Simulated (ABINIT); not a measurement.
# A GW chain in ABINIT: BeTe (F-43m)

Wanted: ground state, empty states, screening and self-energy for BeTe (F-43m).

Main program and level: ABINIT 10.8.3; PBE and many-body steps on it, plane waves.

**The experiments to reproduce.**

- Gap 2.7 eV: absolute (indirect, Gamma to X) gap; bulk crystal (quoted from earlier experiment) (quoted in “The band structure of BeTe - a combined experimental and theoretical study”, 1997, arxiv:cond-mat/9712266).

- Gap 2.8 eV: absolute (indirect, Gamma to X) gap, second literature value; film (quoted from earlier experiment) (quoted in “The band structure of BeTe - a combined experimental and theoretical study”, 1997, arxiv:cond-mat/9712266).

## Step 1: The starting structure

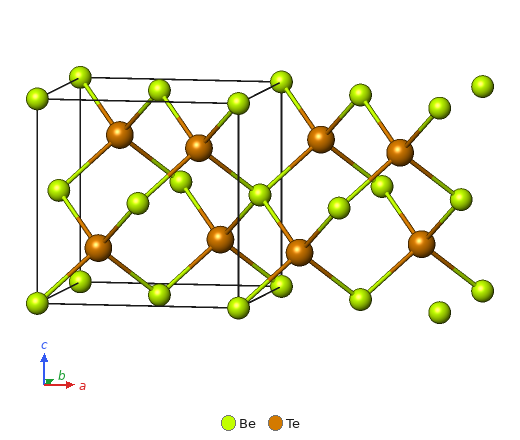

The starting structure, seen slightly off an axis (beryllium green, tellurium orange). 2×1×1 cells are drawn. This picture shows the conventional cell, with its axes. Bonds to atoms that aren't drawn are left out. Some periodic images of atoms are drawn too.

The cell and positions are those that the Materials Project relaxed with its own functionals (PBE, PBE+U or r2SCAN), kept fixed. Spin-orbit coupling is left out unless a step names it.

## Step 2: Ground state

This step: ABINIT 10.8.3; DFT, PBE, plane waves, norm-conserving pseudopotentials.

The ground-state density comes first.

Contents of run.abi:

```
acell 3*1.0 Angstrom
rprim 
  -0.000000000000 2.831458787600 2.831458787600
  2.831458787600 0.000000000000 2.831458787600
  2.831458787600 2.831458787600 0.000000000000
ntypat 2
znucl 4 52
natom 2
typat 1 2
xred 
  0.000000000000 0.000000000000 0.000000000000
  0.750000000000 0.750000000000 0.750000000000
pp_dirpath "pseudos"
pseudos "Be.upf, Te.upf"
ecut 49
ngkpt 6 6 6
nshiftk 1
shiftk 0 0 0
kptopt 1
chksymbreak 0
nband 19
occopt 1
tolvrs 1e-10
nstep 60
prtwf 0
optforces 0
optstress 0
indata_prefix "in"
outdata_prefix "out"
tmpdata_prefix "tmp"
```

Started as:

```
$ OMP_NUM_THREADS=1 mpirun -n 8 abinit run.abi > log
```

Numbers of over 12 decimals in the logs are rounded to 6 here.

The log of the run:

```text
.Version 10.8.3 of ABINIT. v10.8.2 released Aug 2026.

 Symmetries : space group F-4 3 m (#216); Bravais cF (face-center cubic)
================================================================================
 Values of the parameters that define the memory need of the present run
     intxc =       0    ionmov =       0      iscf =       7    lmnmax =       8
     lnmax =       8     mgfft =      48  mpssoang =       4    mqgrid =    3001
     natom =       2  nloc_mem =       1    nspden =       1   nspinor =       1
    nsppol =       1      nsym =      24    n1xccc =    2501    ntypat =       2
    occopt =       1   xclevel =       2
-    mband =          19        mffmem =           1         mkmem =           2
       mpw =        5040          nfft =      110592          nkpt =          16
================================================================================
  Rough estimation (10% accuracy) of disk space for files :
================================================================================

--------------------------------------------------------------------------------
------------- Echo of variables that govern the present computation ------------
--------------------------------------------------------------------------------
 -outvars: echo values of preprocessed input variables --------
            acell      1.8897261259E+00  1.8897261259E+00  1.8897261259E+00 Bohr

      chksymbreak           0
             ecut      4.90000000E+01 Hartree
-          fftalg         312

              ixc     -101130
              kpt      0.00000000E+00  0.00000000E+00  0.00000000E+00
                       1.66666667E-01  0.00000000E+00  0.00000000E+00
                       3.33333333E-01  0.00000000E+00  0.00000000E+00
                       5.00000000E-01  0.00000000E+00  0.00000000E+00
                       1.66666667E-01  1.66666667E-01  0.00000000E+00
                       3.33333333E-01  1.66666667E-01  0.00000000E+00
                       5.00000000E-01  1.66666667E-01  0.00000000E+00
                      -3.33333333E-01  1.66666667E-01  0.00000000E+00
                      -1.66666667E-01  1.66666667E-01  0.00000000E+00
   [... 5 further rows ...]
                      -3.33333333E-01  3.33333333E-01  1.66666667E-01
                      -3.33333333E-01  5.00000000E-01  1.66666667E-01
         kptrlatt        6    0    0      0    6    0      0    0    6
          kptrlen      4.54020393E+01
P           mkmem           2
            natom           2
            nband          19
            ngfft          48      48      48
             nkpt          16
            nstep          60
             nsym          24
           ntypat           2
              occ      2.000000  2.000000  2.000000  2.000000  2.000000  2.000000
                       2.000000  2.000000  2.000000  2.000000  2.000000  2.000000
                       2.000000  2.000000  0.000000  0.000000  0.000000  0.000000
                       0.000000
        optforces           0
        optstress           0
            prtwf           0
            rprim     -0.0000000000E+00  2.8314587876E+00  2.8314587876E+00
[...]
spgroup         216

           tolvrs      1.00000000E-10

             xred      0.0000000000E+00  0.0000000000E+00  0.0000000000E+00
[...]
znucl        4.00000   52.00000

================================================================================

 chkinp: Checking input parameters for consistency.

================================================================================
== DATASET  1 ==================================================================
-   mpi_nproc: 8, omp_nthreads: 1 (-1 if OMP is not activated)

--- !DatasetInfo
iteration_state: {dtset: 1, }
dimensions: {natom: 2, nkpt: 16, mband: 19, nsppol: 1, nspinor: 1, nspden: 1, mpw: 5040, }
cutoff_energies: {ecut:  49.0, pawecutdg:  -1.0, }
electrons: {nelect:   2.80000000E+01, charge:   0.00000000E+00, occopt:   1.00000000E+00, tsmear:   1.00000000E-02, }

 Real(R)+Recip(G) space primitive vectors, cartesian coordinates (Bohr,Bohr^-1):
 R(1)=  0.0000000  5.3506816  5.3506816  G(1)= -0.0934460  0.0934460  0.0934460
 R(2)=  5.3506816  0.0000000  5.3506816  G(2)=  0.0934460 -0.0934460  0.0934460
 R(3)=  5.3506816  5.3506816  0.0000000  G(3)=  0.0934460  0.0934460 -0.0934460
 Unit cell volume ucvol=  3.0637783E+02 bohr^3
 Angles (23,13,12)=  6.00000000E+01  6.00000000E+01  6.00000000E+01 degrees

 getcut: wavevector=  0.0000  0.0000  0.0000  ngfft=  48  48  48
         ecut(hartree)=     49.000   => boxcut(ratio)=   2.01305

--- Pseudopotential description ------------------------------------------------
- Be Generated using ONCVPSP code by D. R. Hamann
-  4.00000   4.00000  171031                  znucl, zion, pspdat
12 -101130 1 -1 1358                          pspcod,pspxc,lmax,lloc,mmax
     nproj     2     2     0     0
  pspatm : epsatm=    2.91734590
         --- l  ekb(1:nproj) -->
[...]
pspatm: atomic psp has been read  and splines computed

- Te Generated using ONCVPSP code by D. R. Hamann
- 52.00000  24.00000  220131                  znucl, zion, pspdat
12 -101130 3 -1 1294                          pspcod,pspxc,lmax,lloc,mmax
     nproj     2     2     2     2
  pspatm : epsatm=   28.89495404
         --- l  ekb(1:nproj) -->
[...]
pspatm: atomic psp has been read  and splines computed

   8.90744399E+02                                ecore*ucvol(ha*bohr**3)
--------------------------------------------------------------------------------

_setup2: Arith. and geom. avg. npw (full set) are    5018.486    5018.469

================================================================================

--- !BeginCycle
iteration_state: {dtset: 1, }
solver: {iscf: 7, nstep: 60, nline: 4, wfoptalg: 0, }
tolerances: {tolvrs: 1.00E-10, }

     iter   Etot(hartree)      deltaE(h)  residm     vres2
 ETOT  1  -294.37835096563    -2.944E+02 7.076E-01 3.600E+01
 ETOT  2  -294.65997181578    -2.816E-01 4.030E-03 6.254E+00
 ETOT  3  -294.66162196420    -1.650E-03 6.312E-04 9.533E-01
 ETOT  4  -294.66168438812    -6.242E-05 2.313E-03 6.390E-02
 ETOT  5  -294.66168977458    -5.386E-06 2.634E-03 4.463E-03
 ETOT  6  -294.66169034908    -5.745E-07 1.368E-03 2.695E-04
 ETOT  7  -294.66169035639    -7.314E-09 3.646E-04 7.668E-06
 ETOT  8  -294.66169035691    -5.231E-10 1.054E-04 2.204E-07
 ETOT  9  -294.66169035693    -1.370E-11 2.487E-05 7.467E-09
 ETOT 10  -294.66169035691     1.137E-11 6.688E-06 1.043E-10
 ETOT 11  -294.66169035692    -4.263E-12 1.627E-06 1.214E-12

 At SCF step   11       vres2   =  1.21E-12 < tolvrs=  1.00E-10 =>converged.

--- !ResultsGS
iteration_state: {dtset: 1, }
comment   : Summary of ground state results
lattice_vectors:
- [ -0.0000000,   5.3506816,   5.3506816, ]
- [  5.3506816,   0.0000000,   5.3506816, ]
- [  5.3506816,   5.3506816,   0.0000000, ]
lattice_lengths: [   7.56701,    7.56701,    7.56701, ]
lattice_angles: [ 60.000,  60.000,  60.000, ] # degrees, (23, 13, 12)
lattice_volume:   3.0637783E+02
convergence: {deltae: -4.263E-12, res2:  1.214E-12, residm:  1.627E-06, diffor:  0.000E+00, }
etotal    :  -2.94661690E+02
entropy   :   0.00000000E+00
fermie    :   2.05900995E-01
cartesian_stress_tensor: null
pressure_GPa: null
xred      :
- [  0.0000E+00,   0.0000E+00,   0.0000E+00, Be]
- [  7.5000E-01,   7.5000E-01,   7.5000E-01, Te]
cartesian_forces: null
force_length_stats: {min: null, max: null, mean: null, }

 Integrated electronic density in atomic spheres:
 ------------------------------------------------
 Atom  Sphere_radius  Integrated_density
    1        2.00000          2.99167264
    2        2.00000         19.95039322
================================================================================

 ----iterations are completed or convergence reached----

 Mean square residual over all n,k,spin=   76.000E-10; max=  16.274E-07
 reduced coordinates (array xred) for    2 atoms
       0.000000000000      0.000000000000      0.000000000000
       0.750000000000      0.750000000000      0.750000000000
 rms dE/dt=  0.0000E+00; max dE/dt=  0.0000E+00; dE/dt below (all hartree)
    1       0.000000000000      0.000000000000      0.000000000000
    2       0.000000000000      0.000000000000      0.000000000000

 cartesian coordinates (angstrom) at end:
    1      0.000000     0.000000     0.000000
    2      4.247188     4.247188     4.247188
 length scales=  1.889726125908  1.889726125908  1.889726125908 bohr
              =  1.000000000000  1.000000000000  1.000000000000 angstroms
 prteigrs : about to open file out_EIG
 Fermi (or HOMO) energy (hartree) =   0.20590   Average Vxc (hartree)=  -0.35139
 Eigenvalues (hartree) for nkpt=  16  k points:
 kpt#   1, nband= 19, wtk=  0.00463, kpt=  0.0000  0.0000  0.0000 (reduced coord)
  -5.63307   -3.79667   -3.79667   -3.79667   -3.48280   -1.12451   -1.12451   -1.12451
  -1.12409   -1.12409   -0.24206    0.20590    0.20590    0.20590    0.33981    0.33981
   0.33981    0.34220    0.51083
 prteigrs : prtvol=0 or 1, do not print more k-points.

--- !EnergyTerms
iteration_state     : {dtset: 1, }
comment             : Components of total free energy in Hartree
kinetic             :  1.04172022173361E+02
hartree             :  1.05321181759416E+02
xc                  : -3.86892001531687E+01
Ewald energy        : -1.34011432758694E+02
psp_core            :  2.90733962845549E+00
local_psp           : -3.10561617645808E+02
non_local_psp       : -2.37999833604813E+01
total_energy        : -2.94661690356919E+02
total_energy_eV     : -8.01815306819577E+03
band_energy         : -5.20277443792163E+01

== END DATASET(S) ==============================================================
================================================================================

 -outvars: echo values of variables after computation  --------
           etotal     -2.9466169036E+02
            nband          19
             nkpt          16
          spgroup         216
 [... the other variables as echoed above ...]

 Calculation completed.
```

It took 18 s on 8 MPI ranks of Arm Neoverse N1, shared host; peak memory 0.66 GiB.

Numbers from this step:

```yaml
total_energy: -8018.1531 eV
gap: 2.027 eV
k_of_the_valence_top: 0, 0, 0
k_of_the_conduction_bottom: 0.5, 0.5, 0
least_direct_gap: 3.644 eV
```

The gap is indirect, with the least direct gap 1.62 eV higher.

(Continued in part 2 of 3.)

[Paths, hosts, dates, memory and timing lines, banners, echoed tables and standing remarks are left out of the program output.]

[Logs are printed without paths, hosts, clocks, repeated set-up lines and the standing remarks that a program may print on its own settings, such as how far it seeks lower states.]

[Runs of the session that timed out or met a known fault of the program may be left out.]

[Hosts, paths, dates, database ids (printed as entryN), source tags and the programs' standing remarks are cut or masked in the printed files.]

[G0W0 gaps are taken among the corrected bands and points alone; a level outside them can change the order at an edge.]

[Where the unnamed code stands beside ABINIT at settings called matched, ABINIT's density can come from a denser mesh and the files from another edition; pairs whose starting gaps differed by over 0.03 eV were left out, so agreement reads better than it is.]
